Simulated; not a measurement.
# Single-point calculation, with input and output: BaBi$_{2}$Pd$_{2}$

The run: single-point calculation of BaBi$_{2}$Pd$_{2}$ (P2₁/m, 10 atoms in the cell). Method and program: DFT PBE, scalar-relativistic, plane waves, PAW, no spin polarisation.

The structure derives from a Materials Project entry. Figures and captions count atoms from 1; the log counts them from 0 in places.

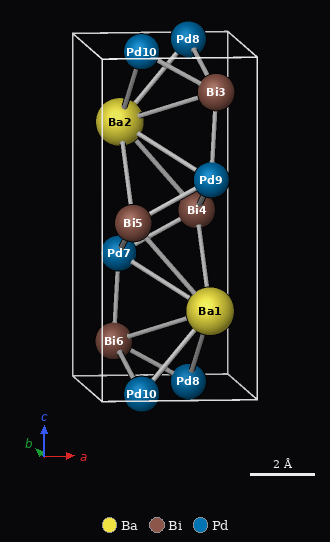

Figure 1. The structure as given in the input (ball-and-stick view of the cell of the calculation, seen slightly off an axis; atoms are numbered from 1 in the order of the input). An atom can appear more than once, as a periodic image.

Input file
```yaml
crystal:
  lattice:
    - [4.9689607268, 0.0, 0.0]
    - [0.0, 4.91345421, 0.0]
    - [-0.2192649186, 0.0, 10.9148818143]
  atoms:
    - { symbol: Ba, position: [0.74307757, 0.25, 0.24109761] }
    - { symbol: Ba, position: [0.25692243, 0.75, 0.75890239] }
    - { symbol: Bi, position: [0.78206885, 0.25, 0.88053158] }
    - { symbol: Bi, position: [0.75212797, 0.75, 0.49904705] }
    - { symbol: Bi, position: [0.24787203, 0.25, 0.50095295] }
    - { symbol: Bi, position: [0.21793115, 0.75, 0.11946842] }
    - { symbol: Pd, position: [0.24912168, 0.75, 0.37552409] }
    - { symbol: Pd, position: [0.69827076, 0.75, 0.99861249] }
    - { symbol: Pd, position: [0.75087832, 0.25, 0.62447591] }
    - { symbol: Pd, position: [0.30172924, 0.25, 0.00138751] }
basis:
  ecutwfc: 420
  fft_grid_basis: typed
kpoints:
  mp_grid: { grid: [8, 8, 4] }
hamiltonian:
  xc: pbe
  pseudopotentials: { kind: paw }
scf:
  occupations: { method: gaussian, width: 0.05 }
output:
  forces: true
  stress: true
  eigenvalues: true
  bader: true
  write_density: true
  volumetric_format: npy
  elf: true
```

Hardware: 2 threads of Arm Neoverse N1, 98 GiB of memory available, shared host.

Command:
```bash
dft run input.yaml --threads 2 --pin off --max-ram 4096MiB --backend cpu --events-out ev --progress --plain --runs-dir out
```

Output
```
Engine: dft, aarch64-unknown-linux-gnu
Pseudopotentials: kind: paw
Pseudopotential: Ba, paw, valence charge 10, recommended cutoff 420 eV (normal), Ba.paw
Pseudopotential: Bi, paw, valence charge 15, recommended cutoff 420 eV (normal), Bi.paw
Pseudopotential: Pd, paw, valence charge 18, recommended cutoff 420 eV (normal), Pd.paw
Functional definition: PBE
  parameter kappa = 0.804
  parameter beta = 0.06672455060314922
  exchange = pbe_x(kappa = kappa, mu = beta*pi^2/3)
  correlation = pbe_c(beta = beta)
Crystal: 10 atoms, lattice volume = 266.484 Å³
Basis set: ecut = 420 eV, 5225 PW (Γ), exchange–correlation on 72×72×150 points (8 copies of the dense FFT grid, shifted against one another)
Bands: 92, of which v1, the nominal top of the filled ones, is band 76 counted from 1 (75 counted from 0)
Symmetry: 4 space group operations
Space group: P21/m (ITA 11), of the structure as read, at distance tolerance 6.4e-5 Å
k-points: 90 of 256
Non-local potential: Ba, projectors of the file, l = 0: 3, l = 1: 2, l = 2: 2, l = 3: 2
Non-local potential: Bi, projectors of the file, l = 0: 2, l = 1: 2, l = 2: 2, l = 3: 2
Non-local potential: Pd, projectors of the file, l = 0: 2, l = 1: 2, l = 2: 2, l = 3: 1
PAW form: soft (Blöchl's): semilocal exchange-correlation on the pseudo side does not see the compensation charge
PAW one-centre angular grid: Ba, 194 points (default); XC on 64 Gauss nodes
PAW one-centre angular grid: Bi, 590 points (default); XC on 64 Gauss nodes
PAW one-centre angular grid: Pd, 590 points (default); XC on 64 Gauss nodes
Initial density: superposition of atomic densities (neutral atoms: chi_scale 0, normalization atom), corrected by the library's trained network
Initial wavefunctions: pseudopotential atomic-orbital guess
Functional: x = pbe(κ = 0.804, μ = 0.2195149727645171), c = pbe(β = 0.06672455060314922)
SCF iter   1: F=—  HF=-89383.107298 eV  |F-HF|=—  |Δ(HF+E_count)|=         —  Δρ=2.22e-3  dr2=1.99e-2  ethr=1.77e-3  ⟨swp⟩=7.1  Hψ=34779  notcnv=0  defer=343
preconditioner: auto → Kerker (q_TF=auto, 2.485 Å⁻¹)  [metal: Δε(μ)=0.013 eV  Ē_g=14.239 eV  σ=0.050 eV  W_gap=0.14  n_scr=60 (ndim 8)  ℏωp=24.5 eV  f_vac=0.001  D(μ)=5.65/eV (n_scr^D=38)]
SCF iter   2: F=—  HF=-89383.108783 eV  |F-HF|=—  |Δ(HF+E_count)|=   1.49e-3  Δρ=1.33e-3  dr2=9.57e-3  ethr=1.31e-5  ⟨swp⟩=2.1  Hψ=15433  notcnv=0  defer=530
SCF iter   3: F=—  HF=-89383.107751 eV  |F-HF|=—  |Δ(HF+E_count)|=   1.03e-3  Δρ=5.38e-4  dr2=1.07e-3  ethr=6.30e-6  ⟨swp⟩=2.0  Hψ=10301  notcnv=0  defer=530
SCF iter   4: F=—  HF=-89383.107551 eV  |F-HF|=—  |Δ(HF+E_count)|=   2.01e-4  Δρ=1.53e-4  dr2=1.82e-4  ethr=7.01e-7  ⟨swp⟩=2.0  Hψ=14012  notcnv=0  defer=530
SCF iter   5: F=—  HF=-89383.107519 eV  |F-HF|=—  |Δ(HF+E_count)|=   3.15e-5  Δρ=6.67e-5  dr2=2.65e-5  ethr=1.20e-7  ⟨swp⟩=2.1  Hψ=11307  notcnv=0  defer=530
SCF iter   6: F=—  HF=-89383.107480 eV  |F-HF|=—  |Δ(HF+E_count)|=   3.91e-5  Δρ=2.11e-5  dr2=2.34e-6  ethr=1.74e-8  ⟨swp⟩=2.0  Hψ=12684  notcnv=0  defer=530
SCF iter   7: F=—  HF=-89383.107480 eV  |F-HF|=—  |Δ(HF+E_count)|=   1.40e-7  Δρ=6.26e-6  dr2=2.25e-7  ethr=1.54e-9  ⟨swp⟩=2.0  Hψ=13148  notcnv=0  defer=530
SCF iter   8: F=-89383.107480 eV  HF=-89383.107480 eV  |F-HF|=3.64e-8  |Δ(HF+E_count)|=   1.93e-8  Δρ=2.93e-6  dr2=6.39e-8  ethr=6.58e-11  ⟨swp⟩=11.8  Hψ=44221  notcnv=0
SCF 1 converged in 8 iterations: F = -89383.107480 eV  dr2 = 6.39e-8
  greatest PAW one-centre occupation: 0.999 electrons in one spin orbital (limit 2), on the Pd atom at site 9 (counted from 0), in its partial waves of l = 0
SCF converged after 8 iterations
Free energy (F): -89383.107480 eV
Harris-Foulkes:  -89383.107480 eV  (|F-HF|=3.64e-8)
Internal energy: -89383.100400 eV  (E = F + TS)
E sigma→0 (E₀):  -89383.103940 eV
Entropy (-TS):   -0.007080 eV (-0.708 meV/atom)
Fermi energy:    12.634291 eV
--- Per-component energies (eV) ---
  E_band       = -1354.588560
  E_kinetic    = 3614.399025
  E_local      = -18072.437517  (includes V_loc(G=0)·N_el)
  E_nonlocal   = 3224.087226
  E_hartree    = 7061.254748
  E_xc         = -1616.690790
  E_vxc        = -1696.602090  (∫ρ·V_xc dr)
  E_paw        = -68114.389174  (= ΣΔE_a)
  E_vpaw       = -2546.515895  (= ΣTr[D̂ρ^β])
  E_aug_tail   = -0.000911  (compensation charges beyond the density's cutoff)
  E_ewald      = -15479.323008
  E_smearing   = -0.007080  (= −TS)
  E_closure    = -0.000000  (closes the sum)
  Σ components = -89383.107480   (vs F -89383.107480, Δ=0.00e0)
--- Forces (eV/Å), atoms counted from 1 ---
  atom   1  Ba    -0.00592318     0.00000000    -0.01601439
  atom   2  Ba     0.00592318     0.00000000     0.01601439
  atom   3  Bi     0.13239347     0.00000000    -0.08336793
  atom   4  Bi    -0.00958943     0.00000000    -0.00165155
  atom   5  Bi     0.00958943     0.00000000     0.00165155
  atom   6  Bi    -0.13239347     0.00000000     0.08336793
  atom   7  Pd     0.00777405     0.00000000    -0.14454594
  atom   8  Pd     0.02675350     0.00000000    -0.00011241
  atom   9  Pd    -0.00777405     0.00000000     0.14454594
  atom  10  Pd    -0.02675350     0.00000000     0.00011241
  max |Σ_I F_I| component: 2.78e-17 eV/Å
--- Stress (GPa, compression-positive) ---
        1.334257      -0.000000      -0.199872
       -0.000000       1.278060      -0.000000
       -0.199872      -0.000000       1.304483
  P = ⅓ Tr σ = 1.3056 GPa (13.056 kbar)
--- Band table (eV; the first three rows and the last of 90) ---
  k-point 0: bands = ["-71.6403", "-71.6402", "-71.4824", "-71.4796", "-37.4042", "-37.4038", "-37.3956", "-37.3954", "-37.3880", "-37.3878", "-37.2980", "-37.2857", "-37.2587", "-37.2295", "-37.1774", "-37.1758", "-15.1408", "-15.1398", "-10.1280", "-10.0822", "-9.9941", "-9.9928", "-9.9871", "-9.9814", "-9.9482", "-9.9481", "-9.8953", "-9.8915", "-9.8476", "-9.8464", "-9.8400", "-9.8389", "-9.8345", "-9.8323", "-9.8319", "-9.8291", "-9.8243", "-9.8110", "-0.7768", "-0.4573", "-0.3725", "-0.3658", "-0.3598", "-0.3548", "0.6443", "1.5985", "1.9755", "2.9804", "8.1006", "8.2256", "8.2685", "8.3106", "8.7306", "8.9993", "9.0002", "9.1265", "9.3152", "9.6199", "9.7546", "9.7843", "9.8942", "9.9227", "10.0010", "10.0166", "10.2855", "10.4035", "10.8673", "10.9192", "10.9540", "11.1566", "11.2942", "11.4107", "11.6100", "11.7273", "13.3031", "13.3985", "13.9453", "14.0229", "14.0968", "14.2677", "14.4022", "15.1889", "15.2213", "15.5050", "15.5230", "15.6515", "16.1925", "16.3834", "16.3882", "16.6866", "16.6898", "16.7681"]
  k-point 1: bands = ["-71.6403", "-71.6402", "-71.4824", "-71.4796", "-37.4042", "-37.4038", "-37.3956", "-37.3954", "-37.3880", "-37.3878", "-37.2980", "-37.2857", "-37.2587", "-37.2295", "-37.1774", "-37.1758", "-15.1407", "-15.1399", "-10.1280", "-10.0822", "-9.9941", "-9.9928", "-9.9871", "-9.9814", "-9.9482", "-9.9480", "-9.8953", "-9.8915", "-9.8476", "-9.8464", "-9.8400", "-9.8389", "-9.8345", "-9.8323", "-9.8319", "-9.8291", "-9.8243", "-9.8110", "-0.7488", "-0.5080", "-0.3718", "-0.3663", "-0.3596", "-0.3550", "0.7085", "1.5339", "1.9945", "2.9805", "8.1136", "8.2210", "8.2627", "8.3508", "8.6824", "8.9930", "9.0296", "9.1451", "9.3082", "9.5301", "9.6732", "9.8674", "9.8934", "10.0052", "10.0189", "10.0526", "10.3051", "10.4000", "10.6523", "10.8601", "10.9087", "11.3135", "11.3554", "11.5126", "11.5409", "11.8289", "13.2452", "13.2777", "13.6180", "14.1227", "14.2038", "14.4610", "14.9142", "15.0240", "15.1894", "15.3472", "15.4085", "15.4996", "15.7389", "16.3668", "16.3914", "16.5500", "17.0173", "17.2562"]
  k-point 2: bands = ["-71.6403", "-71.6402", "-71.4824", "-71.4796", "-37.4042", "-37.4038", "-37.3956", "-37.3954", "-37.3880", "-37.3878", "-37.2980", "-37.2857", "-37.2587", "-37.2295", "-37.1774", "-37.1758", "-15.1404", "-15.1402", "-10.1280", "-10.0822", "-9.9941", "-9.9928", "-9.9871", "-9.9814", "-9.9482", "-9.9480", "-9.8953", "-9.8915", "-9.8477", "-9.8464", "-9.8400", "-9.8389", "-9.8345", "-9.8323", "-9.8319", "-9.8291", "-9.8243", "-9.8110", "-0.7045", "-0.5733", "-0.3711", "-0.3670", "-0.3594", "-0.3552", "0.7786", "1.4651", "2.0101", "2.9805", "8.1119", "8.2179", "8.2571", "8.4523", "8.5852", "8.9868", "9.0631", "9.1706", "9.2979", "9.4621", "9.6173", "9.8925", "9.9238", "10.0173", "10.0661", "10.1359", "10.3259", "10.3813", "10.4745", "10.8511", "10.8975", "11.3561", "11.3631", "11.4505", "11.5173", "12.4263", "12.5133", "13.2329", "13.9112", "14.1416", "14.3932", "14.6402", "14.9184", "14.9576", "15.0003", "15.2618", "15.2804", "15.5087", "15.5166", "16.3624", "16.3875", "16.5105", "16.9345", "17.0403"]
  k-point 89: bands = ["-71.6402", "-71.6402", "-71.4810", "-71.4810", "-37.4039", "-37.4039", "-37.3956", "-37.3956", "-37.3880", "-37.3880", "-37.2946", "-37.2946", "-37.2421", "-37.2421", "-37.1760", "-37.1760", "-15.1321", "-15.1321", "-10.0527", "-10.0527", "-10.0277", "-10.0277", "-10.0020", "-10.0020", "-9.9493", "-9.9493", "-9.8990", "-9.8990", "-9.8497", "-9.8497", "-9.8420", "-9.8420", "-9.8338", "-9.8338", "-9.8298", "-9.8298", "-9.8171", "-9.8171", "-0.5121", "-0.5121", "-0.4863", "-0.4863", "-0.4352", "-0.4352", "1.9107", "1.9107", "1.9368", "1.9368", "7.4631", "7.4631", "8.2004", "8.2004", "9.3876", "9.3876", "9.6064", "9.6064", "9.6896", "9.6896", "9.8926", "9.8926", "10.0298", "10.0298", "10.1609", "10.1609", "10.2289", "10.2289", "10.2461", "10.2461", "10.4290", "10.4290", "10.8394", "10.8394", "11.0428", "11.0428", "11.4295", "11.4295", "12.0182", "12.0182", "14.9804", "14.9804", "16.1481", "16.1481", "16.6637", "16.6637", "17.1119", "17.1119", "17.6532", "17.6532", "17.6691", "17.6691", "18.0127", "18.0127"]
--- Bader charges: 10 sites ---
  site symbol  charge [e]  shift [e]
     0     Ba      1.2435     0.0000
     1     Ba      1.2435     0.0000
     2     Bi     -0.0033     0.0001
     3     Bi      0.0451     0.0000
     4     Bi      0.0451     0.0000
     5     Bi     -0.0034     0.0001
     6     Pd     -0.7038     0.0000
     7     Pd     -0.5815     0.0001
     8     Pd     -0.7038     0.0000
     9     Pd     -0.5815     0.0001
  estimated error of the sums over rays = 7.0e-4 e
```

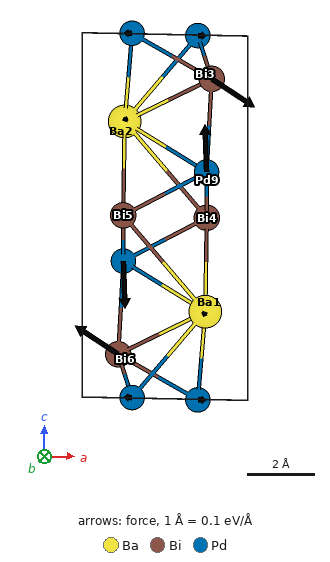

Figure 2. Forces on the atoms as black arrows (ball-and-stick view of the cell of the calculation, along the b axis; atoms are numbered from 1 in the order of the input); the smallest are left out. The largest act on Bi3, Bi6 (0.16 eV/Å); Pd7, Pd9 (0.14 eV/Å). The geometry is not a stationary point of this energy.

Summary

```tsv
quantity	value
outcome	converged
space group (tolerance 0.01 Å)	P2₁/m (11)
electrons treated	152
free energy	−89383.1075 eV
Fermi energy	12.634 eV
gap on the k-point mesh	none (metallic)
pressure	1.31 GPa
largest force (length of the vector)	0.156 eV/Å
wall time	3.4 min (CPU time 6.8 min)
peak memory	1.6 GiB
```

Notes

Spin–orbit coupling is left out, which matters for Bi.
